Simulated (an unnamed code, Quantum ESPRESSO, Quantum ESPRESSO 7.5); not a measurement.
# Sr(111), 5 layers: capacitance across a vacuum gap

How does the Fermi level of Sr(111), 5 layers move as charge is added against a counter-electrode?

Main program and level: Quantum ESPRESSO 7.5; plane-wave DFT, PBE, GBRV ultrasoft pseudopotentials (geometry by the unnamed code with PAW datasets; geometry under PBE).

The experiments to compare with:

For Sr (polycrystalline sample, no single face), “Anisotropic work function of elemental crystals” (2019, arxiv:1902.07811) quotes earlier work: work function, loosely compared (polycrystalline sample, no single face) 2.59 eV.

**1. Starting point**

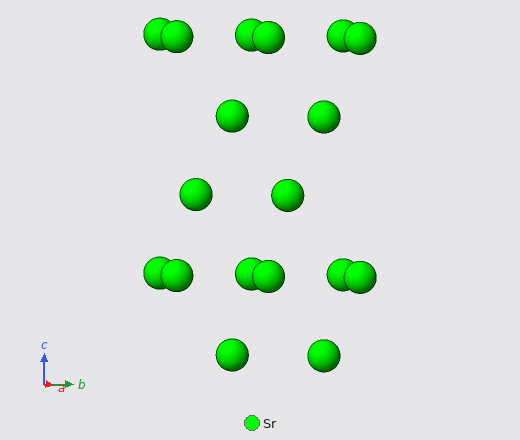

The starting structure, seen from the side, with the c axis up (strontium green). 1×2×1 cells are drawn. Some periodic images of atoms are drawn too.

The cell holds 5 atoms: 5 Sr. Cell: a = 4.299 Å, b = 4.299 Å, c = 29.041 Å, α = 90.0°, β = 90.0°, γ = 60.0°. It derives from Sr. Vacuum lies along c.

**2. Geometry from the unnamed code**

A relaxation in the unnamed code fixes the structure of this slab for the runs on it.

input.yaml

```yaml
crystal:
  lattice:
    - [4.2992092296, 0.0, 0.0]
    - [2.1496046148, 3.723224409, 0.0]
    - [0.0, 0.0, 29.0411585467]
  atoms:
    - { symbol: Sr, position: [0.6666666667, 0.6666666667, 0.2582541598] }
    - { symbol: Sr, position: [0.0, 0.0, 0.3791270799] }
    - { symbol: Sr, position: [0.3333333333, 0.3333333333, 0.5] }
    - { symbol: Sr, position: [0.6666666667, 0.6666666667, 0.6208729201] }
    - { symbol: Sr, position: [0.0, 0.0, 0.7417458402] }
kpoints:
  mp_grid: { grid: [6, 6, 1] }
hamiltonian:
  xc: pbe
scf:
  occupations: { method: fermi_dirac, width: 0.1 }
  convergence: { dr2_threshold: 1.0e-08 }
efield:
  axis: 3
  dipole_correction: true
  ramp_position: 0.97
  ramp_width: 0.04
relax:
  f_tol: 0.01
  constraints: [{ sites: [0, 1, 2] }]
output:
  write_potential: true
  write_density: true
  volumetric_format: npy
```

Started as:

```bash
$ dft run input.yaml --threads 4 --pin off --max-ram 8192MiB --backend cpu --events-out ev --progress --plain --runs-dir out
```

Numbers of over 12 decimals in the logs are rounded to 6 here.

Log:

```text
Engine: dft, aarch64-unknown-linux-gnu
Pseudopotentials: kind: paw
Pseudopotential: Sr, paw, valence charge 10, recommended cutoff 420 eV (normal), Sr.paw
Functional definition: PBE
  parameter kappa = 0.804
  parameter beta = 0.066725
  exchange = pbe_x(kappa = kappa, mu = beta*pi^2/3)
  correlation = pbe_c(beta = beta)
Crystal: 5 atoms, lattice volume = 464.860 Å³
Basis set: ecut = 420 eV, 9007 PW (Γ), exchange–correlation on 60×60×400 points (8 copies of the dense FFT grid, shifted against one another)
Bands: 30, of which v1, the nominal top of the filled ones, is band 25 counted from 1 (24 counted from 0)
Symmetry: 6 space group operations
k-points: 7 of 36 (time reversal used)
Non-local potential: Sr, projectors of the file, l = 0: 3, l = 1: 2, l = 2: 2
PAW form: soft (Blöchl's): semilocal exchange-correlation on the pseudo side does not see the compensation charge
PAW one-centre angular grid: Sr, 110 points (default); XC on 64 Gauss nodes
Initial density: superposition of atomic densities (neutral atoms: chi_scale 0, normalization atom), corrected by the library's trained network
Initial wavefunctions: pseudopotential atomic-orbital guess
Functional: x = pbe(κ = 0.804, μ = 0.219515), c = pbe(β = 0.066725)
SCF iter   1: F=—  HF=-17720.567935 eV  |F-HF|=—  |Δ(HF+E_count)|=         —  Δρ=2.74e-3  dr2=2.36e0  ethr=1.77e-3  p=0.003 e·Å  D=1.26e-3 V/Å  ΔV_dip=-0.04 eV  dr2_dipole=1.84e-2  V_vac-E_F(+/−)=2.57/2.60 eV  ⟨swp⟩=14.9  Hψ=2974  notcnv=0
efield: sawtooth ramp at fractional position 0.9700 (set: `efield.ramp_position`, or a place that a band, a saddle search or an elastic batch's reference lends), width 0.0400; the density the first Hamiltonian is built on has a dipole p = 0.003 e·Å; the dipole correction subtracts the counter field D = 1.26e-3 V/Å, which shifts the + side's vacuum level by -0.04 eV against the − side's; the planar-averaged density in the ramp window peaks in size at 3.9e-5 e/Å³
automatic band count: the SCF goes on with 35 bands, as 30 were too few: the levels above may hold too much charge
preconditioner: auto → LDOS  [metal: Δε(μ)=0.053 eV  Ē_g=2.212 eV  σ=0.100 eV  W_gap=0.13  n_scr=58 (ndim 8)  ℏωp=5.4 eV  f_vac=0.340  D(μ)=7.99/eV (n_scr^D=46)  β→1.0]
SCF iter   2: F=—  HF=-17720.506364 eV  |F-HF|=—  |Δ(HF+E_count)|=   6.16e-2  Δρ=8.54e-4  dr2=1.45e-2  ethr=1.77e-3  p=0.001 e·Å  D=4.59e-4 V/Å  ΔV_dip=-0.01 eV  dr2_dipole=2.69e-4  V_vac-E_F(+/−)=2.70/2.72 eV  ⟨swp⟩=2.0  Hψ=311  notcnv=0
SCF iter   3: F=—  HF=-17720.507631 eV  |F-HF|=—  |Δ(HF+E_count)|=   1.27e-3  Δρ=4.08e-4  dr2=4.80e-3  ethr=2.90e-5  p=0.000 e·Å  D=1.43e-4 V/Å  ΔV_dip=-0.00 eV  dr2_dipole=5.55e-7  V_vac-E_F(+/−)=2.71/2.71 eV  ⟨swp⟩=2.6  Hψ=442  notcnv=0
SCF iter   4: F=—  HF=-17720.507549 eV  |F-HF|=—  |Δ(HF+E_count)|=   8.23e-5  Δρ=9.89e-5  dr2=3.66e-4  ethr=9.60e-6  p=0.000 e·Å  D=9.66e-5 V/Å  ΔV_dip=-0.00 eV  dr2_dipole=1.62e-6  V_vac-E_F(+/−)=2.71/2.71 eV  ⟨swp⟩=1.4  Hψ=303  notcnv=0
SCF iter   5: F=—  HF=-17720.507556 eV  |F-HF|=—  |Δ(HF+E_count)|=   6.55e-6  Δρ=3.02e-5  dr2=9.69e-6  ethr=7.31e-7  p=0.000 e·Å  D=5.76e-5 V/Å  ΔV_dip=-0.00 eV  dr2_dipole=5.34e-7  V_vac-E_F(+/−)=2.71/2.71 eV  ⟨swp⟩=1.7  Hψ=296  notcnv=0
SCF iter   6: F=—  HF=-17720.506933 eV  |F-HF|=—  |Δ(HF+E_count)|=   6.23e-4  Δρ=1.09e-5  dr2=1.33e-6  ethr=1.94e-8  p=0.000 e·Å  D=3.23e-5 V/Å  ΔV_dip=-0.00 eV  dr2_dipole=1.19e-9  V_vac-E_F(+/−)=2.71/2.71 eV  ⟨swp⟩=2.4  Hψ=425  notcnv=0
SCF iter   7: F=—  HF=-17720.506932 eV  |F-HF|=—  |Δ(HF+E_count)|=   1.22e-7  Δρ=2.80e-6  dr2=1.02e-7  ethr=2.66e-9  p=0.000 e·Å  D=2.65e-5 V/Å  ΔV_dip=-0.00 eV  dr2_dipole=1.89e-11  V_vac-E_F(+/−)=2.71/2.71 eV  ⟨swp⟩=2.0  Hψ=372  notcnv=0
SCF iter   8: F=-17720.506932 eV  HF=-17720.506932 eV  |F-HF|=8.28e-9  |Δ(HF+E_count)|=   2.56e-8  Δρ=7.76e-7  dr2=9.35e-9  ethr=2.00e-11  p=0.000 e·Å  D=2.33e-5 V/Å  ΔV_dip=-0.00 eV  dr2_dipole=6.40e-11  V_vac-E_F(+/−)=2.71/2.71 eV  ⟨swp⟩=11.0  Hψ=1841  notcnv=0
WARN: efield: at this solve's end the planar-averaged density reaches 1.55e-5 e/Å³ inside the ramp window [0.9356, 0.0444] (bound 1e-5 e/Å³); the window's nearer edge stands 5.63 Å from this solve's nearest atom along the axis. Its work functions, free energy, forces, stress, dipole, levels and responses can be off, and this figure does not tell by how much. A short vacuum, a low `basis.ecutwfc` or `basis.ecutrho_ratio` and negative occupations (`scf.occupations.method`) can put density there. See the manual's quickstart, § The vacuum guard
SCF 1 converged in 8 iterations: F = -17720.506932 eV  dr2 = 9.35e-9
  greatest PAW one-centre occupation: 0.988 electrons in one spin orbital (limit 2), on the Sr atom at site 0 (counted from 0), in its partial waves of l = 0
relax step   1: F+E_penalty+E_count = -17720.50693246 eV  Δ(F+E_penalty+E_count) = +0.000e0 eV  max|allowed force component| = 6.820e-2 eV/Å  Δτ_max = 0.0000 Å  (8 SCF iters, accepted)
Bands: 35, of which v1, the nominal top of the filled ones, is band 25 counted from 1 (24 counted from 0)
Initial density: handed on by an earlier stage of this run
Initial wavefunctions: those handed on with the density
iter 1 solved again at ethr=3.35e-5 eV; its pass at ethr=3.10e-3 eV (dr2=1.68e-2 eV) is discarded
SCF iter   1: F=—  HF=-17720.510572 eV  |F-HF|=—  |Δ(HF+E_count)|=         —  Δρ=3.91e-4  dr2=1.47e-2  ethr=3.35e-5  p=0.000 e·Å  D=2.33e-5 V/Å  ΔV_dip=-0.00 eV  dr2_dipole=1.08e-4  V_vac-E_F(+/−)=2.72/2.72 eV  ⟨swp⟩=2.4  Hψ=814  notcnv=0
efield: sawtooth ramp at fractional position 0.9700 (set: `efield.ramp_position`, or a place that a band, a saddle search or an elastic batch's reference lends), width 0.0400; the density the first Hamiltonian is built on has a dipole p = 0.000 e·Å; the dipole correction subtracts the counter field D = 2.33e-5 V/Å, which shifts the + side's vacuum level by -0.00 eV against the − side's; the planar-averaged density in the ramp window peaks in size at 1.6e-5 e/Å³
preconditioner: auto → LDOS  [metal: Δε(μ)=0.026 eV  Ē_g=2.172 eV  σ=0.100 eV  W_gap=0.07  n_scr=58 (ndim 8)  ℏωp=5.4 eV  f_vac=0.346  D(μ)=7.66/eV (n_scr^D=32)  β→1.0]
SCF iter   2: F=—  HF=-17720.509874 eV  |F-HF|=—  |Δ(HF+E_count)|=   6.97e-4  Δρ=1.32e-4  dr2=6.45e-4  ethr=2.94e-5  p=0.003 e·Å  D=9.79e-4 V/Å  ΔV_dip=-0.03 eV  dr2_dipole=5.36e-4  V_vac-E_F(+/−)=2.68/2.71 eV  ⟨swp⟩=1.3  Hψ=252  notcnv=0
[...]
WARN: efield: at this solve's end the planar-averaged density reaches 1.25e-5 e/Å³ inside the ramp window [0.9356, 0.0444] (bound 1e-5 e/Å³); the window's nearer edge stands 5.74 Å from this solve's nearest atom along the axis. Its work functions, free energy, forces, stress, dipole, levels and responses can be off, and this figure does not tell by how much. A short vacuum, a low `basis.ecutwfc` or `basis.ecutrho_ratio` and negative occupations (`scf.occupations.method`) can put density there. See the manual's quickstart, § The vacuum guard
SCF 3 converged in 9 iterations: F = -17720.510825 eV  dr2 = 6.84e-10
relax step   3: F+E_penalty+E_count = -17720.51082530 eV  Δ(F+E_penalty+E_count) = -1.554e-3 eV  max|allowed force component| = 1.235e-2 eV/Å  Δτ_max = 0.0587 Å  (9 SCF iters, accepted)
SCF iter   1: F=—  HF=-17720.511521 eV  |F-HF|=—  |Δ(HF+E_count)|=         —  Δρ=2.67e-4  dr2=9.06e-3  ethr=1.85e-4  p=0.002 e·Å  D=7.80e-4 V/Å  ΔV_dip=-0.02 eV  dr2_dipole=2.36e-3  V_vac-E_F(+/−)=2.69/2.71 eV  ⟨swp⟩=4.4  Hψ=556  notcnv=0
efield: sawtooth ramp at fractional position 0.9700 (set: `efield.ramp_position`, or a place that a band, a saddle search or an elastic batch's reference lends), width 0.0400; the density the first Hamiltonian is built on has a dipole p = 0.002 e·Å; the dipole correction subtracts the counter field D = 7.80e-4 V/Å, which shifts the + side's vacuum level by -0.02 eV against the − side's; the planar-averaged density in the ramp window peaks in size at 1.2e-5 e/Å³
preconditioner: auto → LDOS  [metal: Δε(μ)=0.026 eV  Ē_g=2.176 eV  σ=0.100 eV  W_gap=0.07  n_scr=58 (ndim 8)  ℏωp=5.4 eV  f_vac=0.350  D(μ)=7.55/eV (n_scr^D=32)  β→1.0]
SCF iter   2: F=—  HF=-17720.511603 eV  |F-HF|=—  |Δ(HF+E_count)|=   8.20e-5  Δρ=1.16e-4  dr2=3.94e-3  ethr=1.81e-5  p=0.004 e·Å  D=1.69e-3 V/Å  ΔV_dip=-0.05 eV  dr2_dipole=3.96e-3  V_vac-E_F(+/−)=2.67/2.71 eV  ⟨swp⟩=1.6  Hψ=316  notcnv=0
SCF iter   3: F=—  HF=-17720.511582 eV  |F-HF|=—  |Δ(HF+E_count)|=   2.08e-5  Δρ=4.13e-5  dr2=4.63e-4  ethr=7.87e-6  p=0.003 e·Å  D=1.27e-3 V/Å  ΔV_dip=-0.04 eV  dr2_dipole=4.24e-4  V_vac-E_F(+/−)=2.67/2.71 eV  ⟨swp⟩=1.0  Hψ=245  notcnv=0
SCF iter   4: F=—  HF=-17720.511594 eV  |F-HF|=—  |Δ(HF+E_count)|=   1.14e-5  Δρ=2.55e-5  dr2=5.38e-5  ethr=9.27e-7  p=0.003 e·Å  D=1.01e-3 V/Å  ΔV_dip=-0.03 eV  dr2_dipole=3.26e-5  V_vac-E_F(+/−)=2.68/2.71 eV  ⟨swp⟩=1.4  Hψ=248  notcnv=0
SCF iter   5: F=—  HF=-17720.511575 eV  |F-HF|=—  |Δ(HF+E_count)|=   1.93e-5  Δρ=6.63e-6  dr2=8.97e-6  ethr=1.08e-7  p=0.003 e·Å  D=9.94e-4 V/Å  ΔV_dip=-0.03 eV  dr2_dipole=6.71e-6  V_vac-E_F(+/−)=2.68/2.71 eV  ⟨swp⟩=1.9  Hψ=261  notcnv=0
SCF iter   6: F=—  HF=-17720.510983 eV  |F-HF|=—  |Δ(HF+E_count)|=   5.92e-4  Δρ=2.46e-6  dr2=9.39e-7  ethr=1.79e-8  p=0.002 e·Å  D=9.68e-4 V/Å  ΔV_dip=-0.03 eV  dr2_dipole=1.02e-6  V_vac-E_F(+/−)=2.68/2.71 eV  ⟨swp⟩=1.6  Hψ=257  notcnv=0
SCF iter   7: F=—  HF=-17720.510983 eV  |F-HF|=—  |Δ(HF+E_count)|=   2.98e-8  Δρ=5.66e-7  dr2=9.30e-8  ethr=1.88e-9  p=0.002 e·Å  D=9.56e-4 V/Å  ΔV_dip=-0.03 eV  dr2_dipole=1.05e-7  V_vac-E_F(+/−)=2.68/2.71 eV  ⟨swp⟩=2.0  Hψ=279  notcnv=0
SCF iter   8: F=-17720.510983 eV  HF=-17720.510983 eV  |F-HF|=2.89e-9  |Δ(HF+E_count)|=   6.20e-9  Δρ=3.43e-7  dr2=1.40e-9  ethr=2.00e-11  p=0.002 e·Å  D=9.51e-4 V/Å  ΔV_dip=-0.03 eV  dr2_dipole=4.17e-10  V_vac-E_F(+/−)=2.68/2.71 eV  ⟨swp⟩=9.0  Hψ=1838  notcnv=0
WARN: efield: at this solve's end the planar-averaged density reaches 1.16e-5 e/Å³ inside the ramp window [0.9356, 0.0444] (bound 1e-5 e/Å³); the window's nearer edge stands 5.77 Å from this solve's nearest atom along the axis. Its work functions, free energy, forces, stress, dipole, levels and responses can be off, and this figure does not tell by how much. A short vacuum, a low `basis.ecutwfc` or `basis.ecutrho_ratio` and negative occupations (`scf.occupations.method`) can put density there. See the manual's quickstart, § The vacuum guard
SCF 4 converged in 8 iterations: F = -17720.510983 eV  dr2 = 1.40e-9
relax step   4: F+E_penalty+E_count = -17720.51098260 eV  Δ(F+E_penalty+E_count) = -1.573e-4 eV  max|allowed force component| = 1.884e-3 eV/Å  Δτ_max = 0.0334 Å  (8 SCF iters, accepted)
NSCF: frozen V_eff on 7 k-points
the band table was solved once a step of the walk had ended and its energy, with any forces and stress, was formed, with the checks that follow a solve (1366 applications of the Hamiltonian). They found nothing against the state; the energy, forces and stress were not computed again (output.eigenvalues in the input reference)
WARN: The output density's exchange-correlation potential varies sharply where the density is thin. Do not read a vacuum level from v_tot or v_xc, or from such a field of the output density. On a cell that repeats whose density bears no net charge and no dipole along the vacuum's axis use v_es (v_loc + v_h of the components); under efield.dipole_correction with no amplitude use v_es + v_field, which holds any externa [...]
SCF converged after 8 iterations
Free energy (F): -17720.510983 eV
Harris-Foulkes:  -17720.510983 eV  (|F-HF|=2.89e-9)
Internal energy: -17720.262181 eV  (E = F + TS)
E sigma→0 (E₀):  -17720.386582 eV
Entropy (-TS):   -0.248802 eV (-49.760 meV/atom)
Fermi energy:    1.996663 eV
Dipole field:    D = 0.000933 V/Å  (p = 0.002396 e·Å, saw-weighted, corrected)
Work function:   Φ+ = 2.6823 eV   Φ− = 2.7094 eV
Levels:          The Fermi level and band energies are counted from a zero that moves with the ramp; work functions are not
Vacuum region:   at the solve's end the planar-averaged density reaches 1.16e-5 e/Å³ inside the ramp window [0.9356, 0.0444] (bound 1e-5 e/Å³)
--- Per-component energies (eV) ---
  E_band       = -840.311067
  E_kinetic    = 1205.448322
  E_local      = -15386.806558  (includes V_loc(G=0)·N_el)
  E_nonlocal   = 1014.466613
  E_hartree    = 6662.356522
  E_xc         = -854.877191
  E_vxc        = -794.546067  (∫ρ·V_xc dr)
  E_paw        = -13473.591726  (= ΣΔE_a)
  E_vpaw       = -203.575416  (= ΣTr[D̂ρ^β])
  E_aug_tail   = -0.000006  (compensation charges beyond the density's cutoff)
  E_efield     = 0.000001  (sawtooth field / dipole correction)
  E_vefield    = -0.011858  (∫n·V_field dr)
  E_ewald      = 3112.741843
  E_smearing   = -0.248802  (= −TS)
  E_closure    = 0.000000  (closes the sum)
  Σ components = -17720.510983   (vs F -17720.510983, Δ=0.00e0)
--- Forces (eV/Å), atoms counted from 1 ---
  atom   1  Sr     0.00000000     0.00000000     0.06988738
  atom   2  Sr     0.00000000    -0.00000000    -0.04429693
  atom   3  Sr    -0.00000000     0.00000000    -0.02786627
  atom   4  Sr    -0.00000000     0.00000000     0.00188447
  atom   5  Sr    -0.00000000    -0.00000000     0.00038798
  max |Σ_I F_I| component: 3.36e-6 eV/Å
--- Band table (eV; the first three rows and the last of 7) ---
  k-point 0: bands = [... 21 lower, -1.2119, -0.7008, -0.0492, 0.5882, 2.0839, 2.3096, 2.6783, 3.1315, ... 6 higher]
  k-point 1: bands = [... 21 lower, -0.8405, -0.3393, 0.3064, 0.9543, 2.1065, 2.4189, 2.7624, 3.1220, ... 6 higher]
  k-point 2: bands = [... 21 lower, 0.1310, 0.5685, 1.1378, 1.7330, 2.1524, 2.4772, 2.6064, 2.6995, ... 6 higher]
  k-point 6: bands = [... 21 lower, 1.8453, 1.8495, 1.9734, 2.0146, 2.0195, 2.1695, 2.3360, 2.3493, ... 6 higher]
--- Relaxed structure (4 steps of the walk, 4 accepted, 0 SCFs on fresh bases) ---
  F+E_penalty+E_count = -17720.51098260 eV   max|allowed force component| = 1.884e-3 eV/Å
  atoms:
    - { symbol: Sr, position: [0.666667, 0.666667, 0.2582541598] }
    - { symbol: Sr, position: [0.0, 0.0, 0.379127] }
    - { symbol: Sr, position: [0.333333, 0.333333, 0.5] }
    - { symbol: Sr, position: [0.666667, 0.666667, 0.619552] }
    - { symbol: Sr, position: [0, 0, 0.736863] }
```

It took 19 s on 4 threads of Arm Neoverse N1, shared host; peak memory 0.68 GiB; 72 s of CPU time.

Relaxation path:

| step | energy less that of the first step (eV) | largest force component (eV/Å) |
| --- | --- | --- |
| 1 | 0.0000 | 0.0682 |
| 2 | -0.0023 | 0.0457 |
| 3 | -0.0039 | 0.0124 |
| 4 | -0.0041 | 0.0019 |

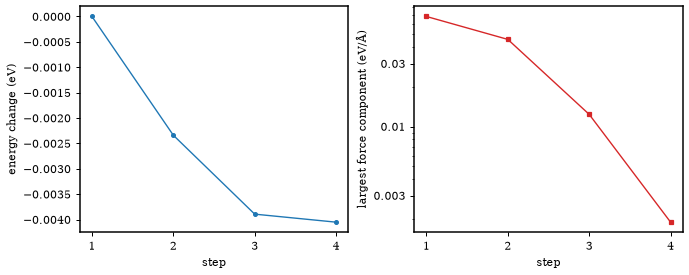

Energy and largest force along the relaxation.

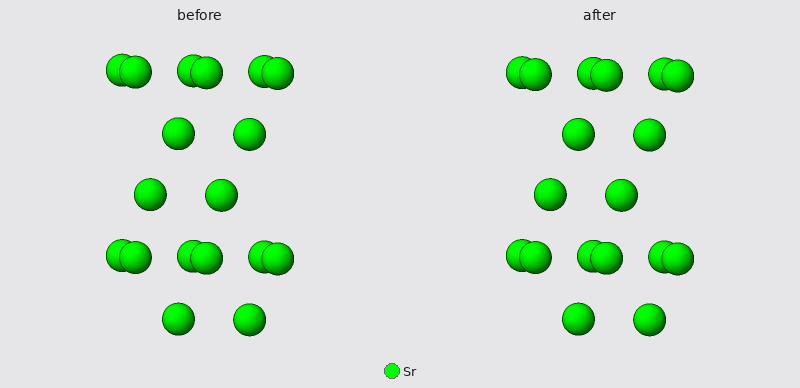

The structure before and after the relaxation, drawn at the same scale.

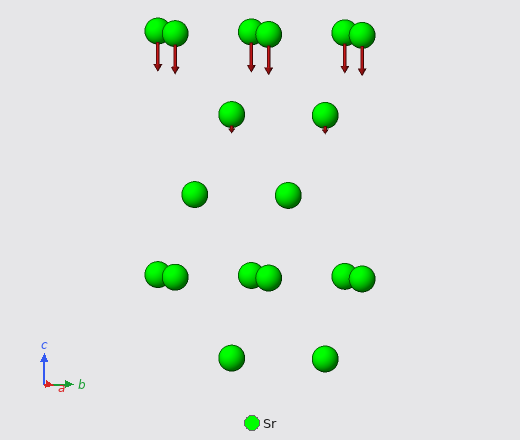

Displacements in the relaxation, exaggerated; the longest in the cell stands for 0.14 Å. 1×2×1 cells are drawn. Some periodic images of atoms are drawn too.

The atoms that moved most (Å):

| atom | dx | dy | dz | length |
| --- | --- | --- | --- | --- |
| Sr5 | 0.000 | 0.000 | -0.142 | 0.142 |
| Sr4 | 0.000 | 0.000 | -0.038 | 0.038 |

 Held were the atoms numbered 1, 2 and 3; the forces quoted are those on the free ones.

This step gave:

* free energy: -17720.5110 eV
* energy at zero smearing: -17720.3866 eV
* smearing term TS: 0.2488 eV
* Fermi energy: 1.997 eV
* gap by band count: 0.004931 eV
* symmetry operations: 6
* work function of the upper face: 2.682 eV
* work function of the lower face: 2.709 eV
* dipole along the normal: 0.002396 e·Å

(Part 1 of 6 ends here.)

[Logs are printed without paths, hosts, clocks, repeated set-up lines and the standing remarks that a program may print on its own settings, such as how far it seeks lower states.]

[Hosts, paths, dates, database ids (printed as entryN), source tags and the programs' standing remarks are cut or masked in the printed files.]

[Maps of the electrostatic potential energy from the unnamed code leave out the sawtooth potential of an applied field or a dipole correction, so their vacuum need not be flat; planar profiles and work functions include it.]
